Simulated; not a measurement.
**CHAlO (triplet): PBE, r2SCAN, PBE0, B3LYP, wB97M-V over vertical spin and charge gaps, cc-pVTZ**

How well do these functionals follow the top wave-function level for CHAlO (triplet) over vertical spin and charge gaps?

Method: cc-pVTZ, all electrons in the functionals; program: unnamed code, Gaussian basis.

The runs, in order: PBE, r2SCAN, PBE0, B3LYP, wB97M-V, at charge 0, triplet; charge 0, singlet; charge 0, quintet; charge 1, doublet; charge 1, quartet.

7 further runs of the same task are left out: 1 for a known fault of the program, 6 set aside as unsound or not needed.

## (1) The system

The geometry is a PBE0/def2-TZVP stationary point (not a proven minimum).

4 atoms, charge 0, spin multiplicity 3.

Atoms are counted from 1 here; the program's logs count them from 0.

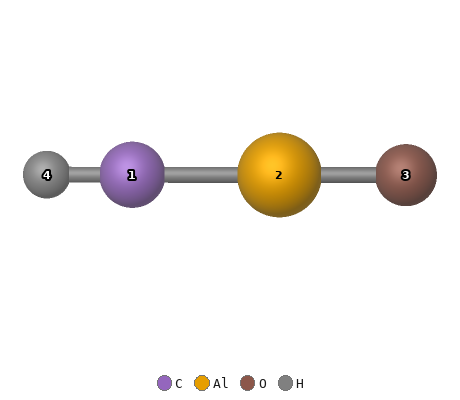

The geometry (carbon purple, aluminium amber, oxygen brown, hydrogen grey); atoms are numbered from 1 in the order of the file.

Coordinates:

```
C     0.00000    0.00000    1.05769
Al    0.00000    0.00000   -0.79917
O     0.00000    0.00000   -2.39602
H     0.00000    0.00000    2.13750
```

No dispersion term is added; wB97M-V holds VV10 nonlocal correlation. B3LYP takes the VWN-RPA correlation.

The geometry shown and the zero of energy belong to the point charge 0, triplet. The yardstick, UCCSD(T), and other wave-function levels (R restricted, U unrestricted, valence and pair active spaces) come from earlier runs.

## (2) PBE, charge 0, triplet

in.yaml reads:

```yaml
crystal:
  periodic: [false, false, false]
  atoms:
    - {symbol: C, position_ang: [0.000000, 0.000000, 1.057693]}
    - {symbol: Al, position_ang: [0.000000, 0.000000, -0.799174]}
    - {symbol: O, position_ang: [0.000000, 0.000000, -2.396024]}
    - {symbol: H, position_ang: [0.000000, 0.000000, 2.137505]}
basis:
  gaussian: {orbitals: cc-pVTZ}
magnetization: {spin_polarized: true, initial_magnetization: 2}
hamiltonian: {xc: {name: PBE}}
output: {orbitals: {seedname: orbitals}}
```

On the command line:

```
$ dft run in.yaml --threads 2 --pin off --events-out ev --progress --plain --max-ram 24576MiB --backend cuda --devices 0, --max-vram 18GiB
```

Output, cut to the lines that bear on the results:

```text
Functional definition: PBE
  name "PBE"
  cite "Perdew, Burke & Ernzerhof, Phys. Rev. Lett. 77, 3865 (1996) doi:10.1103/PhysRevLett.77.3865"
  parent pbe
[...]
664 factors; their error is unknown
[...]
mean field -9687.54239973 eV, -356.0106167381 hartree, gradient 3.8e-5 eV, S^2 2.010402; 4 other end points of the search recorded, 0 dependent functions left out
reference -9687.54243449 eV, -356.0106180152 hartree; 15, 13 occupied and 93, 95 virtual orbitals, 664 factors
Total energy: -9687.54243449 eV, -356.0106180152 hartree
```

Wall time 13 s (1 × H100 (card shared with other runs) with 2 threads of AMD EPYC 7R13, shared host); peak host memory 0.77 GiB.

From the report: ⟨S²⟩ of the determinant 2.010 (pure triplet: 2.00).

## (3) PBE, charge 0, singlet

Edit in.yaml of step 2 so:

```diff
@@ -9,3 +9,3 @@
   gaussian: {orbitals: cc-pVTZ}
-magnetization: {spin_polarized: true, initial_magnetization: 2}
+magnetization: {spin_polarized: true, initial_magnetization: 0}
 hamiltonian: {xc: {name: PBE}}
```

On the command line:

```
$ dft run in.yaml --threads 1 --pin off --events-out ev --progress --plain --max-ram 4096MiB --backend cpu
```

Output, cut to the lines that bear on the results:

```text
Functional definition: PBE
  name "PBE"
  cite "Perdew, Burke & Ernzerhof, Phys. Rev. Lett. 77, 3865 (1996) doi:10.1103/PhysRevLett.77.3865"
  parent pbe
[...]
664 factors; their error is unknown
[...]
mean field -9687.17549025 eV, -355.9971330632 hartree, gradient 9.0e-6 eV, S^2 1.005527; 10 other end points of the search recorded, 0 dependent functions left out
reference -9687.17552488 eV, -355.9971343358 hartree; 14, 14 occupied and 94, 94 virtual orbitals, 664 factors
Total energy: -9687.17552488 eV, -355.9971343358 hartree
```

Wall time 17 s (1 thread of AMD EPYC 7R13, shared host).

From the report: ⟨S²⟩ of the determinant 1.006 (pure singlet: 0.00). The determinant is far from a pure spin state, so its energy mixes those of several spin states (harmless only where they are near-degenerate, as at dissociation).

From charge 0, triplet: +35.4 kJ/mol.

## (4) PBE, charge 0, quintet

Edit in.yaml of step 3 so:

```diff
@@ -9,3 +9,3 @@
   gaussian: {orbitals: cc-pVTZ}
-magnetization: {spin_polarized: true, initial_magnetization: 0}
+magnetization: {spin_polarized: true, initial_magnetization: 4}
 hamiltonian: {xc: {name: PBE}}
```

On the command line:

```
$ dft run in.yaml --threads 2 --pin off --events-out ev --progress --plain --max-ram 24576MiB --backend cuda --devices 0, --max-vram 18GiB
```

Output, cut to the lines that bear on the results:

```text
Functional definition: PBE
  name "PBE"
  cite "Perdew, Burke & Ernzerhof, Phys. Rev. Lett. 77, 3865 (1996) doi:10.1103/PhysRevLett.77.3865"
  parent pbe
[...]
664 factors; their error is unknown
[...]
mean field -9683.96013619 eV, -355.8789709811 hartree, gradient 3.0e-5 eV, S^2 6.005867; 8 other end points of the search recorded, 0 dependent functions left out
reference -9683.96017634 eV, -355.8789724566 hartree; 16, 12 occupied and 92, 96 virtual orbitals, 664 factors
Total energy: -9683.96017634 eV, -355.8789724566 hartree
```

Wall time 4.6 s (1 × H100 (card shared with other runs) with 2 threads of AMD EPYC 7R13, shared host); peak host memory 0.76 GiB.

From the report: ⟨S²⟩ of the determinant 6.006 (pure quintet: 6.00).

From charge 0, triplet: +345.6 kJ/mol.

## (5) PBE, charge 1, doublet

Edit in.yaml of step 4 so:

```diff
@@ -9,3 +9,4 @@
   gaussian: {orbitals: cc-pVTZ}
-magnetization: {spin_polarized: true, initial_magnetization: 4}
+total_charge: 1
+magnetization: {spin_polarized: true, initial_magnetization: 1}
 hamiltonian: {xc: {name: PBE}}
```

Same command.

Output, cut to the lines that bear on the results:

```text
Functional definition: PBE
  name "PBE"
  cite "Perdew, Burke & Ernzerhof, Phys. Rev. Lett. 77, 3865 (1996) doi:10.1103/PhysRevLett.77.3865"
  parent pbe
[...]
664 factors; their error is unknown
[...]
mean field -9677.83675241 eV, -355.6539407777 hartree, gradient 9.5e-6 eV, S^2 1.458334; 11 other end points of the search recorded, 0 dependent functions left out
reference -9677.83679162 eV, -355.6539422185 hartree; 14, 13 occupied and 94, 95 virtual orbitals, 664 factors
Total energy: -9677.83679162 eV, -355.6539422185 hartree
```

Wall time 6 s (1 × H100 (card shared with other runs) with 2 threads of AMD EPYC 7R13, shared host); peak host memory 0.76 GiB.

From the report: ⟨S²⟩ of the determinant 1.458 (pure doublet: 0.75). The determinant is far from a pure spin state, so its energy mixes those of several spin states (harmless only where they are near-degenerate, as at dissociation).

From charge 0, triplet: +936.5 kJ/mol.

## (6) PBE, charge 1, quartet

Edit in.yaml of step 5 so:

```diff
@@ -10,3 +10,3 @@
 total_charge: 1
-magnetization: {spin_polarized: true, initial_magnetization: 1}
+magnetization: {spin_polarized: true, initial_magnetization: 3}
 hamiltonian: {xc: {name: PBE}}
```

Launched as before.

Output, cut to the lines that bear on the results:

```text
Functional definition: PBE
  name "PBE"
  cite "Perdew, Burke & Ernzerhof, Phys. Rev. Lett. 77, 3865 (1996) doi:10.1103/PhysRevLett.77.3865"
  parent pbe
[...]
664 factors; their error is unknown
[...]
mean field -9677.48779000 eV, -355.6411166458 hartree, gradient 2.7e-5 eV, S^2 3.758941; 9 other end points of the search recorded, 0 dependent functions left out
reference -9677.48783049 eV, -355.6411181338 hartree; 15, 12 occupied and 93, 96 virtual orbitals, 664 factors
Total energy: -9677.48783049 eV, -355.6411181338 hartree
```

Wall time 6.5 s (1 × H100 (card shared with other runs) with 2 threads of AMD EPYC 7R13, shared host); peak host memory 0.77 GiB.

From the report: ⟨S²⟩ of the determinant 3.759 (pure quartet: 3.75).

From charge 0, triplet: +970.1 kJ/mol.

## (7) r2SCAN, charge 0, triplet

Edit in.yaml of step 6 so:

```diff
@@ -9,5 +9,4 @@
   gaussian: {orbitals: cc-pVTZ}
-total_charge: 1
-magnetization: {spin_polarized: true, initial_magnetization: 3}
-hamiltonian: {xc: {name: PBE}}
-output: {orbitals: {seedname: orbitals}}
+magnetization: {spin_polarized: true, initial_magnetization: 2}
+hamiltonian: {xc: {name: r2SCAN}}
+output: {forces: true}
```

Same command.

Output:

```text
Functional definition: r2SCAN
  name "r2SCAN"
  cite "Furness, Kaplan, Ning, Perdew & Sun, J. Phys. Chem. Lett. 11, 8208 (2020) doi:10.1021/acs.jpclett.0c02405"
  cite "Furness, Kaplan, Ning, Perdew & Sun, J. Phys. Chem. Lett. 11, 9248 (2020) doi:10.1021/acs.jpclett.0c03077"
  parent r2scan
  parameter k0 = 0.174
  parameter k1 = 0.065
  parameter a1 = 4.9479
  exchange = r2scan_x(k0 = k0, k1 = k1, a1 = a1)
  correlation = r2scan_c
664 factors; their error is unknown
mean field evaluation 1: about -9679.7025 eV, gradient 5.7e1 eV
mean field evaluation 2: about -9501.1532 eV, gradient 1.3e2 eV
mean field evaluation 4: about -9690.2520 eV, gradient 2.0e1 eV
mean field evaluation 8: about -9692.5310 eV, gradient 2.3e0 eV
mean field evaluation 16: about -9692.5379 eV, gradient 3.3e-3 eV
mean field -9692.53794818 eV, -356.1941997573 hartree, gradient 4.0e-5 eV, S^2 2.019312; 0 other end points of the search recorded, 0 dependent functions left out
the calculation of the forces begins
reference -9692.53796360 eV, -356.1942003239 hartree; 15, 13 occupied and 93, 95 virtual orbitals, 664 factors
Total energy: -9692.53796360 eV, -356.1942003239 hartree
Atom 0 at     0.000000     0.000000     1.057693 Å, force     0.000000     0.000000     0.090772 eV/Å
Atom 1 at     0.000000     0.000000    -0.799174 Å, force    -0.000000    -0.000000     0.601949 eV/Å
Atom 2 at     0.000000     0.000000    -2.396024 Å, force     0.000000     0.000000    -0.677138 eV/Å
Atom 3 at     0.000000     0.000000     2.137505 Å, force     0.000000    -0.000000    -0.015582 eV/Å
Dipole moment:     0.000000    -0.000000     1.036240 e Å
```

It took 9.5 s on 1 × H100 (card shared with other runs) with 2 threads of AMD EPYC 7R13, shared host; peak host memory 0.78 GiB.

From the report: ⟨S²⟩ of the determinant 2.019 (pure triplet: 2.00).

## (8) r2SCAN, charge 0, singlet

Edit in.yaml of step 7 so:

```diff
@@ -9,3 +9,3 @@
   gaussian: {orbitals: cc-pVTZ}
-magnetization: {spin_polarized: true, initial_magnetization: 2}
+magnetization: {spin_polarized: true, initial_magnetization: 0}
 hamiltonian: {xc: {name: r2SCAN}}
```

On the command line:

```
$ dft run in.yaml --threads 1 --pin off --events-out ev --progress --plain --max-ram 4096MiB --backend cpu
```

Output:

```text
Functional definition: r2SCAN
  name "r2SCAN"
  cite "Furness, Kaplan, Ning, Perdew & Sun, J. Phys. Chem. Lett. 11, 8208 (2020) doi:10.1021/acs.jpclett.0c02405"
  cite "Furness, Kaplan, Ning, Perdew & Sun, J. Phys. Chem. Lett. 11, 9248 (2020) doi:10.1021/acs.jpclett.0c03077"
  parent r2scan
  parameter k0 = 0.174
  parameter k1 = 0.065
  parameter a1 = 4.9479
  exchange = r2scan_x(k0 = k0, k1 = k1, a1 = a1)
  correlation = r2scan_c
664 factors; their error is unknown
mean field evaluation 1: about -9677.6759 eV, gradient 5.7e1 eV
mean field evaluation 2: about -9496.8028 eV, gradient 1.3e2 eV
mean field evaluation 4: about -9688.1480 eV, gradient 2.2e1 eV
mean field evaluation 8: about -9690.6861 eV, gradient 5.7e0 eV
mean field evaluation 16: about -9692.2379 eV, gradient 4.1e-1 eV
mean field evaluation 32: about -9690.8477 eV, gradient 1.9e-5 eV
mean field evaluation 64: about -9692.2268 eV, gradient 6.2e-2 eV
mean field evaluation 96: about -9692.2244 eV, gradient 2.1e-1 eV
mean field evaluation 128: about -9685.2336 eV, gradient 2.8e1 eV
mean field -9692.22535902 eV, -356.1827123177 hartree, gradient 2.7e-5 eV, S^2 1.011126; 10 other end points of the search recorded, 0 dependent functions left out
the calculation of the forces begins
reference -9692.22537426 eV, -356.1827128777 hartree; 14, 14 occupied and 94, 94 virtual orbitals, 664 factors
Total energy: -9692.22537426 eV, -356.1827128777 hartree
Atom 0 at     0.000000     0.000000     1.057693 Å, force     0.000000     0.000000     0.007687 eV/Å
Atom 1 at     0.000000     0.000000    -0.799174 Å, force    -0.000000    -0.000000     0.760221 eV/Å
Atom 2 at     0.000000     0.000000    -2.396024 Å, force     0.000000     0.000000    -0.727315 eV/Å
Atom 3 at     0.000000     0.000000     2.137505 Å, force     0.000000    -0.000000    -0.040593 eV/Å
Dipole moment:     0.000000    -0.000000     1.028302 e Å
```

It took 38 s on 1 thread of AMD EPYC 7R13, shared host; peak memory 0.26 GiB.

From the report: ⟨S²⟩ of the determinant 1.011 (pure singlet: 0.00). The determinant is far from a pure spin state, so its energy mixes those of several spin states (harmless only where they are near-degenerate, as at dissociation).

From charge 0, triplet: +30.2 kJ/mol.

## (9) r2SCAN, charge 0, quintet

Edit in.yaml of step 8 so:

```diff
@@ -9,3 +9,3 @@
   gaussian: {orbitals: cc-pVTZ}
-magnetization: {spin_polarized: true, initial_magnetization: 0}
+magnetization: {spin_polarized: true, initial_magnetization: 4}
 hamiltonian: {xc: {name: r2SCAN}}
```

On the command line:

```
$ dft run in.yaml --threads 2 --pin off --events-out ev --progress --plain --max-ram 24576MiB --backend cuda --devices 0, --max-vram 18GiB
```

Output:

```text
Functional definition: r2SCAN
  name "r2SCAN"
  cite "Furness, Kaplan, Ning, Perdew & Sun, J. Phys. Chem. Lett. 11, 8208 (2020) doi:10.1021/acs.jpclett.0c02405"
  cite "Furness, Kaplan, Ning, Perdew & Sun, J. Phys. Chem. Lett. 11, 9248 (2020) doi:10.1021/acs.jpclett.0c03077"
  parent r2scan
  parameter k0 = 0.174
  parameter k1 = 0.065
  parameter a1 = 4.9479
  exchange = r2scan_x(k0 = k0, k1 = k1, a1 = a1)
  correlation = r2scan_c
664 factors; their error is unknown
mean field evaluation 1: about -9684.4879 eV, gradient 3.3e1 eV
mean field evaluation 2: about -9676.5285 eV, gradient 5.2e1 eV
mean field evaluation 4: about -9689.1509 eV, gradient 3.8e0 eV
mean field evaluation 8: about -9689.2282 eV, gradient 4.1e-2 eV
mean field evaluation 16: about -9689.2133 eV, gradient 7.0e-5 eV
mean field -9689.21327095 eV, -356.0720201228 hartree, gradient 2.8e-5 eV, S^2 6.012600; 1 other end points of the search recorded, 0 dependent functions left out
the calculation of the forces begins
reference -9689.21328674 eV, -356.0720207032 hartree; 16, 12 occupied and 92, 96 virtual orbitals, 664 factors
Total energy: -9689.21328674 eV, -356.0720207032 hartree
Atom 0 at     0.000000     0.000000     1.057693 Å, force    -0.000000     0.000000     1.334661 eV/Å
Atom 1 at     0.000000     0.000000    -0.799174 Å, force     0.000000    -0.000000     4.358356 eV/Å
Atom 2 at     0.000000     0.000000    -2.396024 Å, force     0.000000     0.000000    -6.138120 eV/Å
Atom 3 at     0.000000     0.000000     2.137505 Å, force    -0.000000    -0.000000     0.445103 eV/Å
Dipole moment:    -0.000000    -0.000000     0.387400 e Å
```

Run time: 4.2 s. Hardware: 1 × H100 (card shared with other runs) with 2 threads of AMD EPYC 7R13, shared host; peak host memory 0.79 GiB.

From the report: ⟨S²⟩ of the determinant 6.013 (pure quintet: 6.00).

From charge 0, triplet: +320.8 kJ/mol.

## (10) r2SCAN, charge 1, doublet

Edit in.yaml of step 9 so:

```diff
@@ -9,3 +9,4 @@
   gaussian: {orbitals: cc-pVTZ}
-magnetization: {spin_polarized: true, initial_magnetization: 4}
+total_charge: 1
+magnetization: {spin_polarized: true, initial_magnetization: 1}
 hamiltonian: {xc: {name: r2SCAN}}
```

The command is unchanged.

Output:

```text
Functional definition: r2SCAN
  name "r2SCAN"
  cite "Furness, Kaplan, Ning, Perdew & Sun, J. Phys. Chem. Lett. 11, 8208 (2020) doi:10.1021/acs.jpclett.0c02405"
  cite "Furness, Kaplan, Ning, Perdew & Sun, J. Phys. Chem. Lett. 11, 9248 (2020) doi:10.1021/acs.jpclett.0c03077"
  parent r2scan
  parameter k0 = 0.174
  parameter k1 = 0.065
  parameter a1 = 4.9479
  exchange = r2scan_x(k0 = k0, k1 = k1, a1 = a1)
  correlation = r2scan_c
664 factors; their error is unknown
mean field evaluation 1: about -9655.0128 eV, gradient 8.3e1 eV
mean field evaluation 2: about -9406.1292 eV, gradient 1.5e2 eV
mean field evaluation 4: about -9599.8620 eV, gradient 9.7e1 eV
mean field evaluation 8: about -9671.3390 eV, gradient 3.9e1 eV
mean field evaluation 16: about -9682.9146 eV, gradient 1.1e-1 eV
mean field evaluation 32: about -9682.3840 eV, gradient 3.0e0 eV
mean field evaluation 64: about -9682.4938 eV, gradient 1.9e0 eV
mean field evaluation 96: about -9677.2765 eV, gradient 2.6e1 eV
mean field -9682.91459015 eV, -355.8405478729 hartree, gradient 2.6e-5 eV, S^2 1.627665; 12 other end points of the search recorded, 0 dependent functions left out
the calculation of the forces begins
reference -9682.91460568 eV, -355.8405484434 hartree; 14, 13 occupied and 94, 95 virtual orbitals, 664 factors
Total energy: -9682.91460568 eV, -355.8405484434 hartree
Atom 0 at     0.000000     0.000000     1.057693 Å, force     0.000000     0.000000    -0.412243 eV/Å
Atom 1 at     0.000000     0.000000    -0.799174 Å, force    -0.000000    -0.000000     4.052951 eV/Å
Atom 2 at     0.000000     0.000000    -2.396024 Å, force     0.000000    -0.000000    -3.754664 eV/Å
Atom 3 at     0.000000     0.000000     2.137505 Å, force     0.000000    -0.000000     0.113956 eV/Å
Dipole moment:     0.000000    -0.000000     0.748306 e Å
```

It took 11 s on 1 × H100 (card shared with other runs) with 2 threads of AMD EPYC 7R13, shared host; peak host memory 0.79 GiB.

From the report: ⟨S²⟩ of the determinant 1.628 (pure doublet: 0.75). The determinant is far from a pure spin state, so its energy mixes those of several spin states (harmless only where they are near-degenerate, as at dissociation).

From charge 0, triplet: +928.5 kJ/mol.

## (11) r2SCAN, charge 1, quartet

Edit in.yaml of step 10 so:

```diff
@@ -10,3 +10,3 @@
 total_charge: 1
-magnetization: {spin_polarized: true, initial_magnetization: 1}
+magnetization: {spin_polarized: true, initial_magnetization: 3}
 hamiltonian: {xc: {name: r2SCAN}}
```

The command is unchanged.

Output:

```text
Functional definition: r2SCAN
  name "r2SCAN"
  cite "Furness, Kaplan, Ning, Perdew & Sun, J. Phys. Chem. Lett. 11, 8208 (2020) doi:10.1021/acs.jpclett.0c02405"
  cite "Furness, Kaplan, Ning, Perdew & Sun, J. Phys. Chem. Lett. 11, 9248 (2020) doi:10.1021/acs.jpclett.0c03077"
  parent r2scan
  parameter k0 = 0.174
  parameter k1 = 0.065
  parameter a1 = 4.9479
  exchange = r2scan_x(k0 = k0, k1 = k1, a1 = a1)
  correlation = r2scan_c
664 factors; their error is unknown
mean field evaluation 1: about -9652.4324 eV, gradient 8.3e1 eV
mean field evaluation 2: about -9390.3182 eV, gradient 1.6e2 eV
mean field evaluation 4: about -9594.2349 eV, gradient 1.0e2 eV
mean field evaluation 8: about -9682.7685 eV, gradient 1.7e0 eV
mean field evaluation 16: about -9682.7700 eV, gradient 1.4e-3 eV
mean field evaluation 32: about -9681.7876 eV, gradient 1.4e-1 eV
mean field -9682.76995004 eV, -355.8352324468 hartree, gradient 3.3e-5 eV, S^2 3.766823; 4 other end points of the search recorded, 0 dependent functions left out
the calculation of the forces begins
reference -9682.76996545 eV, -355.8352330131 hartree; 15, 12 occupied and 93, 96 virtual orbitals, 664 factors
Total energy: -9682.76996545 eV, -355.8352330131 hartree
Atom 0 at     0.000000     0.000000     1.057693 Å, force    -0.000000     0.000000    -0.803053 eV/Å
Atom 1 at     0.000000     0.000000    -0.799174 Å, force    -0.000000    -0.000000     5.308649 eV/Å
Atom 2 at     0.000000     0.000000    -2.396024 Å, force     0.000000    -0.000000    -4.569972 eV/Å
Atom 3 at     0.000000     0.000000     2.137505 Å, force     0.000000    -0.000000     0.064376 eV/Å
Dipole moment:     0.000000    -0.000000     0.494425 e Å
```

Run time: 8.5 s. Hardware: 1 × H100 (card shared with other runs) with 2 threads of AMD EPYC 7R13, shared host; peak host memory 0.79 GiB.

From the report: ⟨S²⟩ of the determinant 3.767 (pure quartet: 3.75).

From charge 0, triplet: +942.5 kJ/mol.

## (12) PBE0, charge 0, triplet

Edit in.yaml of step 11 so:

```diff
@@ -9,5 +9,4 @@
   gaussian: {orbitals: cc-pVTZ}
-total_charge: 1
-magnetization: {spin_polarized: true, initial_magnetization: 3}
-hamiltonian: {xc: {name: r2SCAN}}
-output: {forces: true}
+magnetization: {spin_polarized: true, initial_magnetization: 2}
+hamiltonian: {xc: {name: PBE0}}
+output: {forces: true, orbitals: {seedname: orbitals}}
```

Launched as before.

Output, cut to the lines that bear on the results:

```text
Functional definition: PBE0
  name "PBE0"
  cite "Adamo & Barone, J. Chem. Phys. 110, 6158 (1999) doi:10.1063/1.478522"
  cite "Perdew, Burke & Ernzerhof, Phys. Rev. Lett. 77, 3865 (1996) doi:10.1103/PhysRevLett.77.3865"
  parent pbe
[...]
685 factors; their error is unknown
[...]
mean field -9687.99442833 eV, -356.0272284828 hartree, gradient 6.6e-5 eV, S^2 2.012587; 0 other end points of the search recorded, 0 dependent functions left out
[...]
Total energy: -9687.99445516 eV, -356.0272294688 hartree
Atom 0 at     0.000000     0.000000     1.057693 Å, force    -0.000000     0.000000     0.089100 eV/Å
Atom 1 at     0.000000     0.000000    -0.799174 Å, force     0.000000     0.000000     0.241840 eV/Å
Atom 2 at     0.000000     0.000000    -2.396024 Å, force    -0.000000    -0.000000    -0.313158 eV/Å
Atom 3 at     0.000000     0.000000     2.137505 Å, force     0.000000    -0.000000    -0.017782 eV/Å
Dipole moment:     0.000000    -0.000000     1.109376 e Å
```

It took 11 s on 1 × H100 (card shared with other runs) with 2 threads of AMD EPYC 7R13, shared host; peak host memory 0.78 GiB.

From the report: ⟨S²⟩ of the determinant 2.013 (pure triplet: 2.00).

(Part 1 of 3 ends here.)
